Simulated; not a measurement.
**C2H8SSi: a spread of methods and bases**

Aim: run C2H8SSi under a spread of inputs, and see what each costs and gives.

The runs use an electronic-structure code, Gaussian basis; the settings change from run to run.

### 1 The molecule

The geometry comes from an earlier relaxation with PBE0-D4 in a triple-zeta def2 set; it is a stationary point, not always the lowest conformer.

SMILES `C[SiH2]CS`, 12 atoms, charge 0, spin multiplicity 1.

Atoms are counted from 1 here; the program's logs count them from 0.

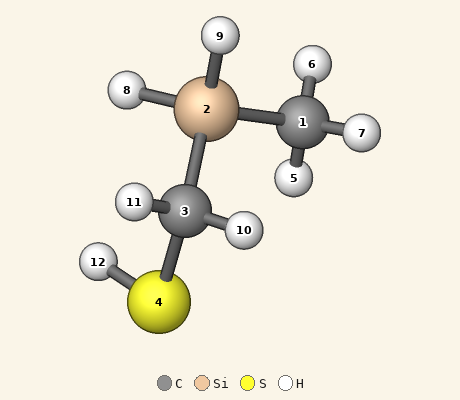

The structure; carbon grey, silicon light orange, sulfur yellow, hydrogen white; atoms are numbered from 1 in the order of the file.

### 2 SPW92/6-31++G**

Options: atoms shaken by 0.08 Å, a grid of angular degree 11, the search for lower states set to off.

in.yaml reads:

```yaml
crystal:
  periodic: [false, false, false]
  atoms:
    - {symbol: C, position_ang: [-1.039985, 1.203480, -0.106120]}
    - {symbol: Si, position_ang: [-0.215998, -0.001579, 0.881622]}
    - {symbol: C, position_ang: [1.393976, -0.708431, -0.233867]}
    - {symbol: S, position_ang: [0.669742, -1.471211, -1.668762]}
    - {symbol: H, position_ang: [-1.489367, 0.771282, -0.916249]}
    - {symbol: H, position_ang: [-1.953828, 1.557779, 0.451214]}
    - {symbol: H, position_ang: [-0.559919, 2.224513, -0.404429]}
    - {symbol: H, position_ang: [-1.096820, -1.041041, 1.321273]}
    - {symbol: H, position_ang: [0.492490, 0.662326, 2.064081]}
    - {symbol: H, position_ang: [1.821361, 0.153747, -0.554587]}
    - {symbol: H, position_ang: [2.051728, -1.253449, 0.361702]}
    - {symbol: H, position_ang: [-0.191351, -2.355125, -0.948383]}
basis:
  gaussian: {orbitals: "6-31++G**", final_grid: {core_spheres: 5, valence_spheres: 4, degree: 11}}
hamiltonian: {xc: {name: SPW92}}
scf: {lower_state_search: off}
output: {forces: true}
```

Started as:

```console
> dft run in.yaml --threads 4 --pin off --events-out ev --progress --plain --max-ram 10444MiB
```

Standard output:

```text
Functional definition: SPW92
  name "SPW92"
  cite "Dirac, Proc. Camb. Phil. Soc. 26, 376 (1930) doi:10.1017/S0305004100016108"
  cite "Slater, Phys. Rev. 81, 385 (1951) doi:10.1103/PhysRev.81.385"
  cite "Perdew & Wang, Phys. Rev. B 45, 13244 (1992) doi:10.1103/PhysRevB.45.13244"
  exchange = slater_x
  correlation = pw_c
these checks for a lower state are left out or cut short: stability, starts, cluster_reference, orbital_swaps, neighbouring_geometries, increment
1368 factors; their error is unknown
mean field evaluation 1: about -20806.4574 eV, gradient 8.9e1 eV
mean field evaluation 2: about -20767.6622 eV, gradient 1.3e2 eV
mean field evaluation 4: about -20825.2001 eV, gradient 1.2e1 eV
mean field evaluation 8: about -20825.5622 eV, gradient 5.4e-1 eV
mean field evaluation 16: about -20825.4917 eV, gradient 6.1e-4 eV
mean field -20825.49171657 eV, -765.3227045588 hartree, gradient 2.1e-6 eV, S^2 0.000000; 0 other end points of the search recorded, 0 dependent functions left out
the calculation of the forces begins
reference -20825.49181518 eV, -765.3227081824 hartree; 25, 25 occupied and 107, 107 virtual orbitals, 1368 factors
Total energy: -20825.49181518 eV, -765.3227081824 hartree
Atom 0 at    -1.039985     1.203480    -0.106120 Å, force    -0.694618     4.783416     1.341973 eV/Å
Atom 1 at    -0.215998    -0.001579     0.881622 Å, force     4.456260    -0.235276     0.076999 eV/Å
Atom 2 at     1.393976    -0.708431    -0.233867 Å, force    -4.861072    -0.623732     1.578990 eV/Å
Atom 3 at     0.669742    -1.471211    -1.668762 Å, force    -0.896082    -1.434703     0.287673 eV/Å
Atom 4 at    -1.489367     0.771282    -0.916249 Å, force    -1.062198    -1.449415    -3.073299 eV/Å
Atom 5 at    -1.953828     1.557779     0.451214 Å, force     0.480910    -0.281431     0.132623 eV/Å
Atom 6 at    -0.559919     2.224513    -0.404429 Å, force    -0.218947    -1.822986     0.416536 eV/Å
Atom 7 at    -1.096820    -1.041041     1.321273 Å, force    -0.774938    -1.054877     0.257667 eV/Å
Atom 8 at     0.492490     0.662326     2.064081 Å, force    -0.395588    -0.196442    -0.069041 eV/Å
Atom 9 at     1.821361     0.153747    -0.554587 Å, force     1.699234     3.106739    -1.144308 eV/Å
Atom 10 at     2.051728    -1.253449     0.361702 Å, force     1.495362    -1.502009     1.030378 eV/Å
Atom 11 at    -0.191351    -2.355125    -0.948383 Å, force     0.771677     0.710714    -0.836193 eV/Å
Dipole moment:    -0.182348     0.157801     0.212827 e Å
Checks for a lower state left out: stability, starts, cluster_reference, orbital_swaps, neighbouring_geometries, increment
```

It took 0.5 s on 4 threads of Arm Neoverse V2, shared host.

Largest force 5.149 eV/Å, dipole 1.54 D.

### 3 B97/def2-TZVPP

Set apart from the defaults: charge -1, multiplicity 2.

in.yaml reads:

```yaml
crystal:
  periodic: [false, false, false]
  atoms:
    - {symbol: C, position_ang: [-1.139853, 1.257353, -0.111155]}
    - {symbol: Si, position_ang: [-0.069360, 0.065912, 0.844697]}
    - {symbol: C, position_ang: [1.315806, -0.617781, -0.229139]}
    - {symbol: S, position_ang: [0.672495, -1.569365, -1.633212]}
    - {symbol: H, position_ang: [-1.539952, 0.776220, -1.005876]}
    - {symbol: H, position_ang: [-1.976630, 1.604212, 0.499191]}
    - {symbol: H, position_ang: [-0.563181, 2.131844, -0.422467]}
    - {symbol: H, position_ang: [-0.873686, -1.093844, 1.325437]}
    - {symbol: H, position_ang: [0.526448, 0.738753, 2.035674]}
    - {symbol: H, position_ang: [1.873726, 0.210371, -0.675008]}
    - {symbol: H, position_ang: [2.028208, -1.214957, 0.343832]}
    - {symbol: H, position_ang: [-0.177119, -2.343818, -0.937976]}
basis:
  gaussian: {orbitals: def2-TZVPP}
total_charge: -1
magnetization: {spin_polarized: true, initial_magnetization: 1}
hamiltonian: {xc: {name: B97}}
```

Launched as before.

Standard output:

```text
Functional definition: B97
  name "B97"
  cite "Becke, J. Chem. Phys. 107, 8554 (1997) doi:10.1063/1.475007"
  parameter cx = 0.1943
  parameter cx0 = 0.8094
  parameter cx1 = 0.5073
  parameter cx2 = 0.7481
  parameter css0 = 0.1737
  parameter css1 = 2.3487
  parameter css2 = -2.4868
  parameter cos0 = 0.9454
  parameter cos1 = 0.7471
  parameter cos2 = -4.5961
  exchange = spin_sum(e_x_unif_s*poly(b97_u_x, cx0, cx1, cx2)) + cx*exact_x
  correlation = spin_sum(e_c_pw_same_spin*poly(b97_u_same, css0, css1, css2))
      + integral(e_c_pw_opposite_spin*poly(b97_u_opposite, cos0, cos1, cos2))
1419 factors; their error is unknown
mean field evaluation 1: about -20908.8984 eV, gradient 3.4e1 eV
mean field evaluation 2: about -20905.2262 eV, gradient 4.2e1 eV
mean field evaluation 4: about -20914.2940 eV, gradient 2.1e0 eV
mean field evaluation 8: about -20914.3207 eV, gradient 9.2e-2 eV
mean field evaluation 16: about -20914.3271 eV, gradient 2.7e-3 eV
mean field evaluation 32: about -20914.0298 eV, gradient 3.7e0 eV
mean field -20914.32706306 eV, -768.5873433275 hartree, gradient 1.2e-5 eV, S^2 0.751661; 7 other end points of the search recorded, 0 dependent functions left out
reference -20914.32710430 eV, -768.5873448429 hartree; 26, 25 occupied and 232, 233 virtual orbitals, 1419 factors
Total energy: -20914.32710430 eV, -768.5873448429 hartree
```

It took 23 s on 4 threads of Arm Neoverse V2, shared host; peak memory 1 GiB.

⟨S²⟩ 0.752.

### 4 PBE0-DH/x2c-TZVPPall

This run has charge -1, multiplicity 2, atoms shaken by 0.15 Å, high accuracy.

in.yaml reads:

```yaml
crystal:
  periodic: [false, false, false]
  atoms:
    - {symbol: C, position_ang: [-0.832374, 1.385757, -0.032301]}
    - {symbol: Si, position_ang: [-0.116822, -0.007344, 1.025975]}
    - {symbol: C, position_ang: [1.266605, -0.917339, -0.437558]}
    - {symbol: S, position_ang: [0.795757, -1.879715, -1.670372]}
    - {symbol: H, position_ang: [-1.480910, 1.019919, -0.982147]}
    - {symbol: H, position_ang: [-2.121879, 1.613199, 0.425540]}
    - {symbol: H, position_ang: [-0.439152, 2.303334, -0.450729]}
    - {symbol: H, position_ang: [-0.674077, -1.144913, 1.366923]}
    - {symbol: H, position_ang: [0.578913, 0.794022, 1.878561]}
    - {symbol: H, position_ang: [1.908213, 0.084642, -0.576185]}
    - {symbol: H, position_ang: [2.139064, -1.147879, 0.297989]}
    - {symbol: H, position_ang: [0.080806, -2.521538, -1.015628]}
basis:
  gaussian: {orbitals: x2c-TZVPPall}
total_charge: -1
magnetization: {spin_polarized: true, initial_magnetization: 1}
hamiltonian: {xc: {name: PBE0-DH}}
accuracy: high
```

Launched as before.

Standard output:

```text
Functional definition: PBE0-DH
  name "PBE0-DH"
  cite "Brémond & Adamo, J. Chem. Phys. 135, 024106 (2011) doi:10.1063/1.3604569"
  cite "Perdew, Burke & Ernzerhof, Phys. Rev. Lett. 77, 3865 (1996) doi:10.1103/PhysRevLett.77.3865"
  parameter a = 1/2
  parameter c = 1/8
  exchange = (1 - a)*pbe_x + a*exact_x
  correlation = (1 - c)*pbe_c + c*(mp2_os + mp2_ss)
4594 factors; integrals over basis functions are off by at most 4.0e-8 eV
mean field evaluation 1: about -20943.8564 eV, gradient 2.0e1 eV
mean field evaluation 2: about -20944.0124 eV, gradient 2.0e1 eV
mean field evaluation 4: about -20946.1565 eV, gradient 2.8e0 eV
mean field evaluation 8: about -20946.2153 eV, gradient 3.8e-1 eV
mean field evaluation 16: about -20946.2190 eV, gradient 1.3e-2 eV
mean field evaluation 32: about -20946.2190 eV, gradient 9.0e-5 eV
mean field evaluation 64: about -20946.2109 eV, gradient 9.2e-1 eV
mean field -20946.21903366 eV, -769.7593516299 hartree, gradient 5.9e-8 eV, S^2 0.755892; 2 other end points of the search recorded, 0 dependent functions left out
12 core orbitals not correlated: weight in the atoms' cores, before any rotation towards them, 1.000 or more for the frozen orbitals, at most 0.000 for the correlated occupied ones
reference -20946.21903576 eV, -769.7593517070 hartree; 14, 13 occupied and 232, 233 virtual orbitals, 4594 factors
second order -23.96885408 eV of doubles, -0.00000000 eV of singles
Total energy: -20949.21514252 eV, -769.8694565996 hartree
Relativity: scalar
```

Wall time 48 s (4 threads of Arm Neoverse V2, shared host); peak memory 2.2 GiB.

⟨S²⟩ 0.756.

### 5 PBE-QIDH/aug-cc-pVDZ

This run has charge -1, multiplicity 2.

in.yaml reads:

```yaml
crystal:
  periodic: [false, false, false]
  atoms:
    - {symbol: C, position_ang: [-1.139853, 1.257353, -0.111155]}
    - {symbol: Si, position_ang: [-0.069360, 0.065912, 0.844697]}
    - {symbol: C, position_ang: [1.315806, -0.617781, -0.229139]}
    - {symbol: S, position_ang: [0.672495, -1.569365, -1.633212]}
    - {symbol: H, position_ang: [-1.539952, 0.776220, -1.005876]}
    - {symbol: H, position_ang: [-1.976630, 1.604212, 0.499191]}
    - {symbol: H, position_ang: [-0.563181, 2.131844, -0.422467]}
    - {symbol: H, position_ang: [-0.873686, -1.093844, 1.325437]}
    - {symbol: H, position_ang: [0.526448, 0.738753, 2.035674]}
    - {symbol: H, position_ang: [1.873726, 0.210371, -0.675008]}
    - {symbol: H, position_ang: [2.028208, -1.214957, 0.343832]}
    - {symbol: H, position_ang: [-0.177119, -2.343818, -0.937976]}
basis:
  gaussian: {orbitals: aug-cc-pVDZ}
total_charge: -1
magnetization: {spin_polarized: true, initial_magnetization: 1}
hamiltonian: {xc: {name: PBE-QIDH}}
```

Launched as before.

Standard output:

```text
Functional definition: PBE-QIDH
  name "PBE-QIDH"
  cite "Brémond, Sancho-García, Pérez-Jiménez & Adamo, J. Chem. Phys. 141, 031101 (2014) doi:10.1063/1.4890314"
  cite "Perdew, Burke & Ernzerhof, Phys. Rev. Lett. 77, 3865 (1996) doi:10.1103/PhysRevLett.77.3865"
  parameter a = 3^(-1/3)
  parameter c = 1/3
  exchange = (1 - a)*pbe_x + a*exact_x
  correlation = (1 - c)*pbe_c + c*(mp2_os + mp2_ss)
1705 factors; integrals over basis functions are off by at most 8.0e-4 eV
mean field evaluation 1: about -20892.5933 eV, gradient 2.1e1 eV
mean field evaluation 2: about -20892.5936 eV, gradient 2.2e1 eV
mean field evaluation 4: about -20895.7097 eV, gradient 2.0e0 eV
mean field evaluation 8: about -20895.8144 eV, gradient 2.2e-1 eV
mean field evaluation 16: about -20895.8457 eV, gradient 3.8e-2 eV
mean field evaluation 32: about -20895.8463 eV, gradient 5.2e-4 eV
mean field evaluation 64: about -20895.5148 eV, gradient 2.3e0 eV
mean field -20895.84634889 eV, -767.9081896082 hartree, gradient 6.2e-6 eV, S^2 0.750092; 8 other end points of the search recorded, 0 dependent functions left out
12 core orbitals not correlated: weight in the atoms' cores, before any rotation towards them, 1.000 or more for the frozen orbitals, at most 0.000 for the correlated occupied ones
reference -20895.84636151 eV, -767.9081900721 hartree; 14, 13 occupied and 146, 147 virtual orbitals, 1705 factors
second order -17.62734143 eV of doubles, -0.00000000 eV of singles
Total energy: -20901.72214199 eV, -768.1241210219 hartree
```

Wall time 24 s (4 threads of Arm Neoverse V2, shared host); peak memory 0.97 GiB.

⟨S²⟩ 0.750.

### 6 r2SCANh/def2-SVP

Set apart from the defaults: coordinates scaled by 0.92, D3(BJ) with three-body dispersion.

in.yaml reads:

```yaml
crystal:
  periodic: [false, false, false]
  atoms:
    - {symbol: C, position_ang: [-1.048665, 1.156765, -0.102263]}
    - {symbol: Si, position_ang: [-0.063811, 0.060639, 0.777122]}
    - {symbol: C, position_ang: [1.210542, -0.568358, -0.210808]}
    - {symbol: S, position_ang: [0.618695, -1.443816, -1.502555]}
    - {symbol: H, position_ang: [-1.416756, 0.714123, -0.925406]}
    - {symbol: H, position_ang: [-1.818500, 1.475875, 0.459255]}
    - {symbol: H, position_ang: [-0.518126, 1.961296, -0.388670]}
    - {symbol: H, position_ang: [-0.803791, -1.006336, 1.219402]}
    - {symbol: H, position_ang: [0.484332, 0.679653, 1.872820]}
    - {symbol: H, position_ang: [1.723828, 0.193541, -0.621007]}
    - {symbol: H, position_ang: [1.865951, -1.117761, 0.316326]}
    - {symbol: H, position_ang: [-0.162950, -2.156313, -0.862938]}
basis:
  gaussian: {orbitals: def2-SVP}
hamiltonian: {xc: {name: r2SCANh}, dispersion: d3bjatm}
```

Same command.

Standard output:

```text
Functional definition: r2SCANh
  name "r2SCANh"
  cite "Bursch, Neugebauer, Ehlert & Grimme, J. Chem. Phys. 156, 134105 (2022) doi:10.1063/5.0086040"
  cite "Furness, Kaplan, Ning, Perdew & Sun, J. Phys. Chem. Lett. 11, 8208 (2020) doi:10.1021/acs.jpclett.0c02405"
  cite "Furness, Kaplan, Ning, Perdew & Sun, J. Phys. Chem. Lett. 11, 9248 (2020) doi:10.1021/acs.jpclett.0c03077"
  parent r2scan
  parameter a = 0.1
  parameter k0 = 0.174
  parameter k1 = 0.065
  parameter a1 = 4.9479
  exchange = (1 - a)*r2scan_x(k0 = k0, k1 = k1, a1 = a1) + a*exact_x
  correlation = r2scan_c
1181 factors; their error is unknown
mean field evaluation 1: about -20895.8791 eV, gradient 6.2e1 eV
mean field evaluation 2: about -20892.8524 eV, gradient 6.8e1 eV
mean field evaluation 4: about -20904.8464 eV, gradient 2.4e0 eV
mean field evaluation 8: about -20904.8635 eV, gradient 2.8e-2 eV
mean field evaluation 16: about -20904.8642 eV, gradient 4.4e-5 eV
mean field -20904.86420107 eV, -768.2395895633 hartree, gradient 4.4e-5 eV, S^2 0.000000; 0 other end points of the search recorded, 0 dependent functions left out
reference -20904.86420976 eV, -768.2395898828 hartree; 25, 25 occupied and 79, 79 virtual orbitals, 1181 factors
Total energy: -20904.95186717 eV, -768.2428112332 hartree
```

Wall time 1.8 s (4 threads of Arm Neoverse V2, shared host).

### 7 wPBEh/aug-cc-pVTZ

in.yaml reads:

```yaml
crystal:
  periodic: [false, false, false]
  atoms:
    - {symbol: C, position_ang: [-1.139853, 1.257353, -0.111155]}
    - {symbol: Si, position_ang: [-0.069360, 0.065912, 0.844697]}
    - {symbol: C, position_ang: [1.315806, -0.617781, -0.229139]}
    - {symbol: S, position_ang: [0.672495, -1.569365, -1.633212]}
    - {symbol: H, position_ang: [-1.539952, 0.776220, -1.005876]}
    - {symbol: H, position_ang: [-1.976630, 1.604212, 0.499191]}
    - {symbol: H, position_ang: [-0.563181, 2.131844, -0.422467]}
    - {symbol: H, position_ang: [-0.873686, -1.093844, 1.325437]}
    - {symbol: H, position_ang: [0.526448, 0.738753, 2.035674]}
    - {symbol: H, position_ang: [1.873726, 0.210371, -0.675008]}
    - {symbol: H, position_ang: [2.028208, -1.214957, 0.343832]}
    - {symbol: H, position_ang: [-0.177119, -2.343818, -0.937976]}
basis:
  gaussian: {orbitals: aug-cc-pVTZ}
hamiltonian: {xc: {name: wPBEh}}
output: {forces: true}
```

Launched as before.

Standard output:

```text
Functional definition: wPBEh
  name "wPBEh"
  cite "Heyd, Scuseria & Ernzerhof, J. Chem. Phys. 118, 8207 (2003) doi:10.1063/1.1564060"
  cite "Krukau, Vydrov, Izmaylov & Scuseria, J. Chem. Phys. 125, 224106 (2006) doi:10.1063/1.2404663"
  cite "Heyd & Scuseria, J. Chem. Phys. 120, 7274 (2004) doi:10.1063/1.1668634"
  cite "Ernzerhof & Perdew, J. Chem. Phys. 109, 3313 (1998) doi:10.1063/1.476928"
  cite "Perdew, Burke & Ernzerhof, Phys. Rev. Lett. 77, 3865 (1996) doi:10.1103/PhysRevLett.77.3865"
  parent pbe
  parameter a = 0.25
  parameter omega = 0.11/bohr
  exchange = wpbe_x - a*pbe_x_sr(omega) + a*exact_x_sr(omega)
  correlation = pbe_c
1620 factors; their error is unknown
165 factors; integrals over basis functions are off by at most 1.6e-6 eV
mean field evaluation 1: about -20899.3715 eV, gradient 7.0e1 eV
mean field evaluation 2: about -20889.4905 eV, gradient 8.7e1 eV
mean field evaluation 4: about -20910.5571 eV, gradient 5.1e0 eV
mean field evaluation 8: about -20910.6245 eV, gradient 6.3e-2 eV
mean field evaluation 16: about -20910.6950 eV, gradient 1.3e-4 eV
mean field -20910.69504900 eV, -768.4538692726 hartree, gradient 3.8e-5 eV, S^2 0.000000; 0 other end points of the search recorded, 0 dependent functions left out
the calculation of the forces begins
reference -20910.69512130 eV, -768.4538719296 hartree; 25, 25 occupied and 351, 351 virtual orbitals, 1620 factors
Total energy: -20910.69512130 eV, -768.4538719296 hartree
Atom 0 at    -1.139853     1.257353    -0.111155 Å, force    -0.087782     0.100553    -0.066080 eV/Å
Atom 1 at    -0.069360     0.065912     0.844697 Å, force    -0.006502    -0.002655     0.077392 eV/Å
Atom 2 at     1.315806    -0.617781    -0.229139 Å, force     0.171151     0.052636     0.044188 eV/Å
Atom 3 at     0.672495    -1.569365    -1.633212 Å, force     0.004513    -0.063250    -0.133097 eV/Å
Atom 4 at    -1.539952     0.776220    -1.005876 Å, force     0.007843     0.024616     0.031909 eV/Å
Atom 5 at    -1.976630     1.604212     0.499191 Å, force     0.027551    -0.009959    -0.025907 eV/Å
Atom 6 at    -0.563181     2.131844    -0.422467 Å, force    -0.025414    -0.027558     0.009866 eV/Å
Atom 7 at    -0.873686    -1.093844     1.325437 Å, force    -0.021141    -0.032978     0.018307 eV/Å
Atom 8 at     0.526448     0.738753     2.035674 Å, force     0.015325     0.015420     0.038055 eV/Å
Atom 9 at     1.873726     0.210371    -0.675008 Å, force    -0.017494    -0.040233     0.020408 eV/Å
Atom 10 at     2.028208    -1.214957     0.343832 Å, force    -0.029675     0.025019    -0.029470 eV/Å
Atom 11 at    -0.177119    -2.343818    -0.937976 Å, force    -0.038375    -0.041612     0.014430 eV/Å
Dipole moment:    -0.009709     0.153769     0.157316 e Å
```

It took 11 s on 4 threads of Arm Neoverse V2, shared host; peak memory 1.7 GiB.

Largest force 0.184 eV/Å, dipole 1.06 D.

### 8 r2SCAN50/pcseg-2

Options: charge -1, multiplicity 2, restricted open-shell orbitals, atoms shaken by 0.08 Å.

in.yaml reads:

```yaml
crystal:
  periodic: [false, false, false]
  atoms:
    - {symbol: C, position_ang: [-1.303461, 1.370873, -0.206076]}
    - {symbol: Si, position_ang: [-0.116201, -0.039571, 0.865769]}
    - {symbol: C, position_ang: [1.312181, -0.510426, -0.310880]}
    - {symbol: S, position_ang: [0.560524, -1.675286, -1.618584]}
    - {symbol: H, position_ang: [-1.527405, 0.743777, -1.006838]}
    - {symbol: H, position_ang: [-2.149144, 1.582781, 0.553574]}
    - {symbol: H, position_ang: [-0.449343, 2.063265, -0.497359]}
    - {symbol: H, position_ang: [-0.892386, -0.929176, 1.309307]}
    - {symbol: H, position_ang: [0.611317, 0.686680, 2.118074]}
    - {symbol: H, position_ang: [1.925868, 0.144651, -0.624603]}
    - {symbol: H, position_ang: [2.051537, -1.286384, 0.265007]}
    - {symbol: H, position_ang: [-0.235727, -2.503027, -0.894106]}
basis:
  gaussian: {orbitals: pcseg-2}
total_charge: -1
magnetization: {spin_polarized: false, initial_magnetization: 1}
hamiltonian: {xc: {name: r2SCAN50}}
output: {forces: true}
```

The command is unchanged.

Standard output:

```text
Functional definition: r2SCAN50
  name "r2SCAN50"
  cite "Bursch, Neugebauer, Ehlert & Grimme, J. Chem. Phys. 156, 134105 (2022) doi:10.1063/5.0086040"
  cite "Furness, Kaplan, Ning, Perdew & Sun, J. Phys. Chem. Lett. 11, 8208 (2020) doi:10.1021/acs.jpclett.0c02405"
  cite "Furness, Kaplan, Ning, Perdew & Sun, J. Phys. Chem. Lett. 11, 9248 (2020) doi:10.1021/acs.jpclett.0c03077"
  parent r2scan
  parameter a = 0.5
  parameter k0 = 0.174
  parameter k1 = 0.065
  parameter a1 = 4.9479
  exchange = (1 - a)*r2scan_x(k0 = k0, k1 = k1, a1 = a1) + a*exact_x
  correlation = r2scan_c
1411 factors; their error is unknown
mean field evaluation 1: about -20908.0097 eV, gradient 3.5e1 eV
mean field evaluation 2: about -20908.2204 eV, gradient 3.3e1 eV
mean field evaluation 4: about -20911.3578 eV, gradient 1.8e0 eV
mean field evaluation 8: about -20911.3939 eV, gradient 3.3e-1 eV
mean field evaluation 16: about -20911.6169 eV, gradient 7.0e-3 eV
mean field evaluation 32: about -20908.2353 eV, gradient 3.5e1 eV
mean field -20911.61690798 eV, -768.4877469651 hartree, gradient 1.4e-5 eV, S^2 0.750000; 6 other end points of the search recorded, 0 dependent functions left out
the calculation of the forces begins
reference -20911.61691954 eV, -768.4877473902 hartree; 26, 25 occupied and 214, 215 virtual orbitals, 1411 factors
Total energy: -20911.61691954 eV, -768.4877473902 hartree
Atom 0 at    -1.303461     1.370873    -0.206076 Å, force     2.426368    -0.877531     3.575324 eV/Å
Atom 1 at    -0.116201    -0.039571     0.865769 Å, force     4.355146     7.118074    -2.141563 eV/Å
Atom 2 at     1.312181    -0.510426    -0.310880 Å, force    -3.972354    -8.821200     4.357404 eV/Å
Atom 3 at     0.560524    -1.675286    -1.618584 Å, force     0.740875     1.269125    -1.162879 eV/Å
Atom 4 at    -1.527405     0.743777    -1.006838 Å, force    -0.925572    -0.515410    -1.321209 eV/Å
Atom 5 at    -2.149144     1.582781     0.553574 Å, force     1.740433     0.311107    -1.969348 eV/Å
Atom 6 at    -0.449343     2.063265    -0.497359 Å, force    -2.019690    -0.295116     0.667338 eV/Å
Atom 7 at    -0.892386    -0.929176     1.309307 Å, force    -3.830311    -4.696565     2.211590 eV/Å
Atom 8 at     0.611317     0.686680     2.118074 Å, force    -0.938189    -0.674292    -1.223638 eV/Å
Atom 9 at     1.925868     0.144651    -0.624603 Å, force     3.828794     4.898373    -3.109280 eV/Å
Atom 10 at     2.051537    -1.286384     0.265007 Å, force    -1.776155     1.874103    -0.812121 eV/Å
Atom 11 at    -0.235727    -2.503027    -0.894106 Å, force     0.370655     0.409332     0.928384 eV/Å
Dipole moment:    -0.653452     0.323298    -0.099044 e Å
```

It took 29 s on 4 threads of Arm Neoverse V2, shared host; peak memory 1.2 GiB.

Largest force 10.610 eV/Å.

(Continued in part 2 of 2.)
